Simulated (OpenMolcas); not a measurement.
**Multiconfigurational calculation for Pr³⁺**

- system: Pr³⁺, among 8 point charges of −0.5 e at 2.72 Å, cube (Oh), whose field is part of the energies.
- method: state-averaged CASSCF, active space 2 electrons in the shell 4f, basis ANO-RCC-VDZP, DKH2 scalar Hamiltonian, spin-orbit coupling by RASSI with atomic mean-field integrals (OpenMolcas)

## Input file
```
&GATEWAY
Coord
1

Pr 0.0 0.0 0.0
Basis=ANO-RCC-VDZP
Group=XYZ
NoMove
AngMom=0.0 0.0 0.0
AMFI
XField
4 Angstrom 0
1.570393 1.570393 1.570393 -0.500000
1.570393 1.570393 -1.570393 -0.500000
1.570393 -1.570393 1.570393 -0.500000
1.570393 -1.570393 -1.570393 -0.500000
&SEWARD
&RASSCF
FileOrb=start.orb
Symmetry=1
Spin=3
nActEl=2 0 0
Inactive=15 12
Ras2=0 7
CIRoot=21 21 1
SDav=21
CIMx=300
Iter=120 100
PrWF=0.3
OrbListing=Nothing
MaxOrb=0
>>> COPY $Project.JobIph JOB001
&RASSCF
FileOrb=start.orb
Symmetry=1
Spin=1
nActEl=2 0 0
Inactive=15 12
Ras2=0 7
CIRoot=28 28 1
SDav=28
CIMx=300
Iter=120 100
PrWF=0.3
OrbListing=Nothing
MaxOrb=0
CIOnly
>>> COPY $Project.JobIph JOB002
&RASSI
NrOfJobIphs=2 21 27
1 2 3 4 5 6 7 8 9 10 11 12 13 14 15 16 17 18 19 20 21
1 2 3 4 5 6 7 8 9 10 11 12 13 14 15 16 17 18 19 20 21 22 23 24 25 26 27
IphNames
JOB001
JOB002
EJob
SpinOrbit
DIPRint=1.0
SOCoupling=1000.0
Subsets=2
Property=9
'ANGMOM' 1 'ANGMOM' 2 'ANGMOM' 3 'MLTPL  1' 1 'MLTPL  1' 2 'MLTPL  1' 3
'AMFI' 1 'AMFI' 2 'AMFI' 3
SOProperty=3
'ANGMOM' 1 'ANGMOM' 2 'ANGMOM' 3
```

The file start.orb holds starting orbitals from an earlier step. A driver script formed the levels outside the program, from RASSI's spin-orbit matrix and the active-space energies, averaged over the components of each term or state.

Launched with:
```bash
OMP_NUM_THREADS=1 MOLCAS_MEM=2252 MOLCAS_PROJECT=a pymolcas a.inp > a.log  # once for each step of the input, in one work folder
```

## Output (extracts)
```
--- SEWARD ---
Basis set label: PR.ANO-RCC...7S6P4D2F1G.

      Electronic valence basis set:
      ------------------
      Associated Effective Charge  59.000000 au
      Associated Actual Charge     59.000000 au
      Nuclear Model: Point charge

      Shell  nPrim  nBasis  Cartesian Spherical Contaminant
         s      25       7        X
         p      22       6        X
         d      15       4                 X
         f      11       2                 X
         g       4       1                 X
                  Relativistic Douglas-Kroll-Hess integrals:
                    - DKH order of Hamiltonian: 2
                    - DKH order of Properties : 0
                  Atomic mean-field integrals
--- RASSCF ---
Wave function specifications:
      -----------------------------

      Number of closed shell electrons          54
      Number of electrons in active shells       2
      Max number of holes in RAS1 space          0
      Max nr of electrons in RAS3 space          0
      Number of inactive orbitals               27
      Number of active orbitals                  7
      Number of secondary orbitals              34
      Spin quantum number                      1.0
      State symmetry                             1
Orbital specifications:
      -----------------------

      Symmetry species                           1   2
                                                ag  au
      Frozen orbitals                            0   0
      Inactive orbitals                         15  12
      Active orbitals                            0   7
      RAS1 orbitals                              0   0
      RAS2 orbitals                              0   7
      RAS3 orbitals                              0   0
      Secondary orbitals                        21  13
      Deleted orbitals                           0   0
      Number of basis functions                 36  32
      Number of CSFs                            21
      Number of root(s) required                21
      Iter CI   SX   CI       RASSCF       Energy    max ROT     max BLB   max BLB  Level Ln srch  Step   QN
          iter iter root      energy       change     param      element    value   shift minimum  type update
 Nr of preliminary CI iterations:   1
      Total energies have been shifted. Add                -9000.00 au
        1   1    6    0  -230.73599608    0.00E+00   8.31E-02   12  25 2 -1.75E-01*  0.23   0.00    SX    NO
        2   1    6    0  -230.78653555   -5.05E-02* -3.69E-02   12  25 1  5.87E-02*  0.44   0.00    SX    NO
        3   1    5    0  -230.79188693   -5.35E-03* -8.47E-03    8  24 2  1.56E-02*  0.38   0.00    SX    NO
        4   1    5    0  -230.79236421   -4.77E-04* -3.62E-03   12  25 1  5.37E-03*  0.40   0.00    SX    NO
        5   1    5    0  -230.79241460   -5.04E-05* -6.31E-04   10  23 1 -1.58E-03*  0.39   0.80    QN   YES
        6   1    4    0  -230.79242013   -5.53E-06*  1.23E-04   12  22 2  3.75E-04*  0.40   1.10    QN   YES
        7   1    4    0  -230.79242032   -1.89E-07* -2.86E-05   12  22 2  6.43E-05   0.40   1.20    QN   YES
        8   1    3    0  -230.79242033   -9.48E-09   1.06E-05   12  16 2 -1.37E-05   0.40   1.06    QN   YES
      Convergence after  8 iterations
        9   1    3    0  -230.79242033   -3.93E-10   1.06E-05   12  16 2 -6.11E-06   0.40   1.06    QN   YES
      Natural orbitals and occupation numbers for root  1
      sym 2:   0.369685   0.024903   0.605412  -0.000000   0.605412   0.024903   0.369685
      Natural orbitals and occupation numbers for root  2
      sym 2:  -0.000000   0.024855   0.024855   0.605349   0.369797   0.369797   0.605349
      Natural orbitals and occupation numbers for root  3
      sym 2:   0.606724   0.025578   0.367698   0.606724   0.025578   0.367698  -0.000000
::    RASSCF root number  1 Total energy:  -9230.81988263
::    RASSCF root number  2 Total energy:  -9230.81988263
::    RASSCF root number  3 Total energy:  -9230.81988263
::    RASSCF root number  4 Total energy:  -9230.81985606
::    RASSCF root number  5 Total energy:  -9230.81985606
::    RASSCF root number  6 Total energy:  -9230.81952075
::    RASSCF root number  7 Total energy:  -9230.81952075
::    RASSCF root number  8 Total energy:  -9230.81952075
::    RASSCF root number  9 Total energy:  -9230.81951120
::    RASSCF root number 10 Total energy:  -9230.81951120
::    RASSCF root number 11 Total energy:  -9230.81951120
::    RASSCF root number 12 Total energy:  -9230.79267210
::    RASSCF root number 13 Total energy:  -9230.79243500
::    RASSCF root number 14 Total energy:  -9230.79243500
::    RASSCF root number 15 Total energy:  -9230.79243500
::    RASSCF root number 16 Total energy:  -9230.79231812
::    RASSCF root number 17 Total energy:  -9230.79231812
::    RASSCF root number 18 Total energy:  -9230.79231812
::    RASSCF root number 19 Total energy:  -9230.69247988
::    RASSCF root number 20 Total energy:  -9230.69247988
::    RASSCF root number 21 Total energy:  -9230.69247988
--- RASSCF ---
Wave function specifications:
      -----------------------------

      Number of closed shell electrons          54
      Number of electrons in active shells       2
      Max number of holes in RAS1 space          0
      Max nr of electrons in RAS3 space          0
      Number of inactive orbitals               27
      Number of active orbitals                  7
      Number of secondary orbitals              34
      Spin quantum number                      0.0
      State symmetry                             1
Orbital specifications:
      -----------------------

      Symmetry species                           1   2
                                                ag  au
      Frozen orbitals                            0   0
      Inactive orbitals                         15  12
      Active orbitals                            0   7
      RAS1 orbitals                              0   0
      RAS2 orbitals                              0   7
      RAS3 orbitals                              0   0
      Secondary orbitals                        21  13
      Deleted orbitals                           0   0
      Number of basis functions                 36  32
      Number of CSFs                            28
      Number of root(s) required                28
      Iter CI   SX   CI       RASSCF       Energy    max ROT     max BLB   max BLB  Level Ln srch  Step   QN
          iter iter root      energy       change     param      element    value   shift minimum  type update
 Nr of preliminary CI iterations:   1
        1   1    0    0 -9230.72833164    0.00E+00   0.00E+00   18  31 2 -4.94E-03*  0.00   0.00    SX    NO
      Natural orbitals and occupation numbers for root  1
      sym 2:   0.839459   0.005280   0.679085   0.022579   0.332859   0.004362   0.116376
      Natural orbitals and occupation numbers for root  2
      sym 2:   0.701188   0.022871   0.003022   0.833918   0.006739   0.125355   0.306907
      Natural orbitals and occupation numbers for root  3
      sym 2:   0.020094   0.005999   0.003365   0.832715   0.128705   0.312294   0.696828
::    RASSCF root number  1 Total energy:  -9230.78882335
::    RASSCF root number  2 Total energy:  -9230.78882335
::    RASSCF root number  3 Total energy:  -9230.78882335
::    RASSCF root number  4 Total energy:  -9230.78869432
::    RASSCF root number  5 Total energy:  -9230.78869432
::    RASSCF root number  6 Total energy:  -9230.78852649
::    RASSCF root number  7 Total energy:  -9230.78852649
::    RASSCF root number  8 Total energy:  -9230.78852649
::    RASSCF root number  9 Total energy:  -9230.78829262
::    RASSCF root number 10 Total energy:  -9230.72387583
::    RASSCF root number 11 Total energy:  -9230.72387583
::    RASSCF root number 12 Total energy:  -9230.72340348
::    RASSCF root number 13 Total energy:  -9230.72340348
::    RASSCF root number 14 Total energy:  -9230.72340348
::    RASSCF root number 15 Total energy:  -9230.70349576
::    RASSCF root number 16 Total energy:  -9230.70349576
::    RASSCF root number 17 Total energy:  -9230.70347233
::    RASSCF root number 18 Total energy:  -9230.70347233
::    RASSCF root number 19 Total energy:  -9230.70347233
::    RASSCF root number 20 Total energy:  -9230.70340985
::    RASSCF root number 21 Total energy:  -9230.70301820
::    RASSCF root number 22 Total energy:  -9230.70301820
::    RASSCF root number 23 Total energy:  -9230.70301820
::    RASSCF root number 24 Total energy:  -9230.70293477
::    RASSCF root number 25 Total energy:  -9230.70293477
::    RASSCF root number 26 Total energy:  -9230.70293477
::    RASSCF root number 27 Total energy:  -9230.70285188
::    RASSCF root number 28 Total energy:  -9230.53606380
--- RASSI ---
SPIN-FREE ENERGIES:
  (Shifted by EMIN (a.u.) =      -9230.8198826295)

 SF State       Relative EMIN(au)   Rel lowest level(eV)    D:o, cm**(-1)      L_eff

     1             0.0000000000        0.0000000000              0.0000         5.0
     2             0.0000000000        0.0000000000              0.0000         5.0
     3             0.0000000000        0.0000000000              0.0000         5.0
     4             0.0000265681        0.0007229546              5.8310         5.0
     5             0.0000265681        0.0007229546              5.8310         5.0
     6             0.0003618833        0.0098473462             79.4242         5.0
     7             0.0003618833        0.0098473462             79.4242         5.0
     8             0.0003618833        0.0098473462             79.4242         5.0
     9             0.0003714285        0.0101070830             81.5191         5.0
    10             0.0003714285        0.0101070830             81.5191         5.0
    11             0.0003714285        0.0101070830             81.5191         5.0
    12             0.0272105313        0.7404362784           5972.0213         3.0
    13             0.0274476263        0.7468879620           6024.0577         3.0
    14             0.0274476263        0.7468879620           6024.0577         3.0
    15             0.0274476263        0.7468879620           6024.0577         3.0
    16             0.0275645139        0.7500686332           6049.7115         3.0
    17             0.0275645139        0.7500686332           6049.7115         3.0
    18             0.0275645139        0.7500686332           6049.7115         3.0
    22             0.0310592787        0.8451660289           6816.7237         4.0
    23             0.0310592787        0.8451660289           6816.7237         4.0
    24             0.0310592787        0.8451660289           6816.7237         4.0
    25             0.0311883075        0.8486770824           6845.0423         4.0
    26             0.0311883075        0.8486770824           6845.0423         4.0
    27             0.0313561376        0.8532439725           6881.8767         4.0
    28             0.0313561376        0.8532439725           6881.8767         4.0
    29             0.0313561376        0.8532439725           6881.8767         4.0
    30             0.0315900074        0.8596078927           6933.2052         4.0
    31             0.0960068006        2.6124781340          21071.0572         2.0
    32             0.0960068006        2.6124781340          21071.0572         2.0
    33             0.0964791526        2.6253314874          21174.7265         2.0
    34             0.0964791526        2.6253314874          21174.7265         2.0
    35             0.0964791526        2.6253314874          21174.7265         2.0
    36             0.1163868739        3.1670481791          25543.9662         6.0
    37             0.1163868739        3.1670481791          25543.9662         6.0
    38             0.1164102969        3.1676855513          25549.1070         6.0
    39             0.1164102969        3.1676855513          25549.1070         6.0
    40             0.1164102969        3.1676855513          25549.1070         6.0
    41             0.1164727804        3.1693858133          25562.8205         6.0
    42             0.1168644302        3.1800431492          25648.7777         6.0
    43             0.1168644302        3.1800431492          25648.7777         6.0
Eigenvalues of complex Hamiltonian:
   -----------------------------------
  (Shifted by EMIN (a.u.) =      -9230.8198826295)

 SO State       Relative EMIN(au)   Rel lowest level(eV)    D:o, cm**(-1)     J-value

     1            -0.0122326112        0.0000000000              0.0000         3.1
     2            -0.0122326112        0.0000000000              0.0000         3.3
     3            -0.0122326112        0.0000000000              0.0000         3.1
     4            -0.0119795485        0.0068861880             55.5409         3.4
     5            -0.0119795485        0.0068861878             55.5409         2.9
     6            -0.0119425470        0.0078930499             63.6617         1.6
     7            -0.0119425470        0.0078930505             63.6617         3.8
     8            -0.0119425470        0.0078930500             63.6617         3.8
     9            -0.0118921281        0.0092650178             74.7274         3.2
    10            -0.0017851936        0.2842887156           2292.9431         3.5
    11            -0.0017851936        0.2842887156           2292.9431         4.2
    12            -0.0017851936        0.2842887157           2292.9431         4.2
    13            -0.0017602117        0.2849685103           2298.4260         4.4
    14            -0.0017602117        0.2849685101           2298.4260         3.6
    15            -0.0015697753        0.2901505463           2340.2220         4.6
    16            -0.0015697754        0.2901505458           2340.2220         3.7
    17            -0.0015697753        0.2901505462           2340.2220         3.7
    18            -0.0015369126        0.2910447874           2347.4345         3.5
    19            -0.0015369126        0.2910447880           2347.4345         3.5
    20            -0.0015369126        0.2910447881           2347.4345         4.8
    21             0.0091147722        0.5808918951           4685.2091         4.8
    22             0.0091604695        0.5821353837           4695.2385         4.6
    23             0.0091604695        0.5821353838           4695.2385         4.9
    24             0.0091604695        0.5821353837           4695.2385         4.9
    25             0.0091938334        0.5830432613           4702.5610         5.4
    26             0.0091938334        0.5830432613           4702.5610         4.6
    27             0.0091938334        0.5830432610           4702.5610         4.3
    28             0.0094649804        0.5904215459           4762.0709         5.5
    29             0.0094649803        0.5904215455           4762.0709         4.1
    30             0.0094673814        0.5904868821           4762.5979         5.7
    31             0.0094673814        0.5904868820           4762.5979         2.0
    32             0.0094673814        0.5904868827           4762.5979         5.8
    33             0.0094725595        0.5906277852           4763.7344         4.8
    34             0.0189112808        0.8474684753           6835.2942         1.1
    35             0.0189112808        0.8474684751           6835.2942         1.8
    36             0.0189112808        0.8474684752           6835.2942         1.7
    37             0.0190008211        0.8499049903           6854.9460         1.2
    38             0.0190008211        0.8499049902           6854.9460         1.9
    39             0.0254441427        1.0252367037           8269.0917         2.8
    40             0.0254441427        1.0252367036           8269.0917         2.8
    41             0.0254441427        1.0252367037           8269.0917         3.2
Weights of the five most important spin-orbit-free states for each spin-orbit state.

 SO State  Total energy (au)           Spin-free states, spin, and weights
 -------------------------------------------------------------------------------------------------------
    1        -0.012233       3 1.0  0.2651    5 1.0  0.2242    1 1.0  0.1826    2 1.0  0.1552    4 1.0  0.1469
    2        -0.012233       2 1.0  0.2403    5 1.0  0.2015    3 1.0  0.1951    4 1.0  0.1697    1 1.0  0.1675
    3        -0.012233       1 1.0  0.2528    4 1.0  0.2401    2 1.0  0.2074    3 1.0  0.1427    5 1.0  0.1311
    4        -0.011980      11 1.0  0.2981   10 1.0  0.2398    3 1.0  0.1725    6 1.0  0.1062    2 1.0  0.0608
    5        -0.011980       9 1.0  0.3553    1 1.0  0.1456   10 1.0  0.1254    2 1.0  0.1145    8 1.0  0.0917
    6        -0.011943       9 1.0  0.2097   10 1.0  0.1918    6 1.0  0.1851    7 1.0  0.1851    4 1.0  0.1381
    7        -0.011943      11 1.0  0.2100   10 1.0  0.2052    8 1.0  0.1851    7 1.0  0.1828    5 1.0  0.1657
    8        -0.011943       9 1.0  0.2055   11 1.0  0.1915    8 1.0  0.1851    6 1.0  0.1828    4 1.0  0.1112
    9        -0.011892       8 1.0  0.3115    7 1.0  0.3115    6 1.0  0.3115   30 0.0  0.0249    3 1.0  0.0133
   10        -0.001785       4 1.0  0.3841    3 1.0  0.1802    2 1.0  0.1792    5 1.0  0.0890    9 1.0  0.0500
   11        -0.001785       4 1.0  0.3051    1 1.0  0.1789    3 1.0  0.1750    5 1.0  0.1681    9 1.0  0.0504
   12        -0.001785       5 1.0  0.4527    1 1.0  0.1805    2 1.0  0.1747   10 1.0  0.0505   11 1.0  0.0498
```

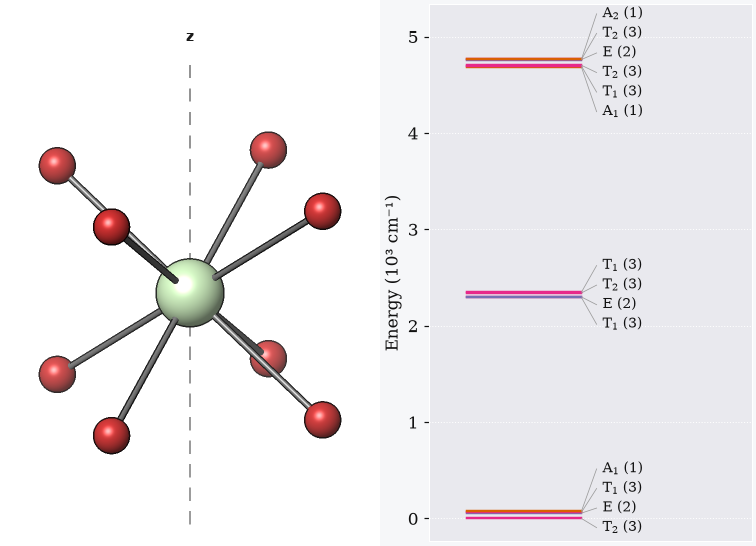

**Figure 1.** Pr³⁺ (4f²) among 8 point charges of −0.5 e at 2.72 Å, arranged as: cube (Oh), with its levels. Labels give the representation in O, Td, D4 or D3 as the site allows (double group for half-integer spin) where it could be assigned and, in brackets, the degeneracy; spin-free states, where drawn, share the zero of the spin-orbit levels. The ground level is T₂, 3-fold degenerate, 97 % from states of spin multiplicity 3 (of the 28 states of multiplicity 1, 27 enter the spin-orbit step), effective J = 4.00, with |mJ| = 3 the largest share (58 %). The next level lies at 56 cm⁻¹ (E). The lowest J multiplet spreads over 75 cm⁻¹.

## Key numbers

- outcome: converged
- energy of the lowest spin-free term: −9230.81988 hartree
- energy of the lowest spin-orbit level: −9230.83212 hartree
- largest spread among components of a term: 0.0 cm⁻¹
- hardware: 1 thread of Arm Neoverse N1, 24 GiB of memory available, shared host
- wall time: 13 s

## Notes

Without dynamic correlation the splittings between terms come out too large, often by 20 to 50 %. Limits: point charges have no covalency.
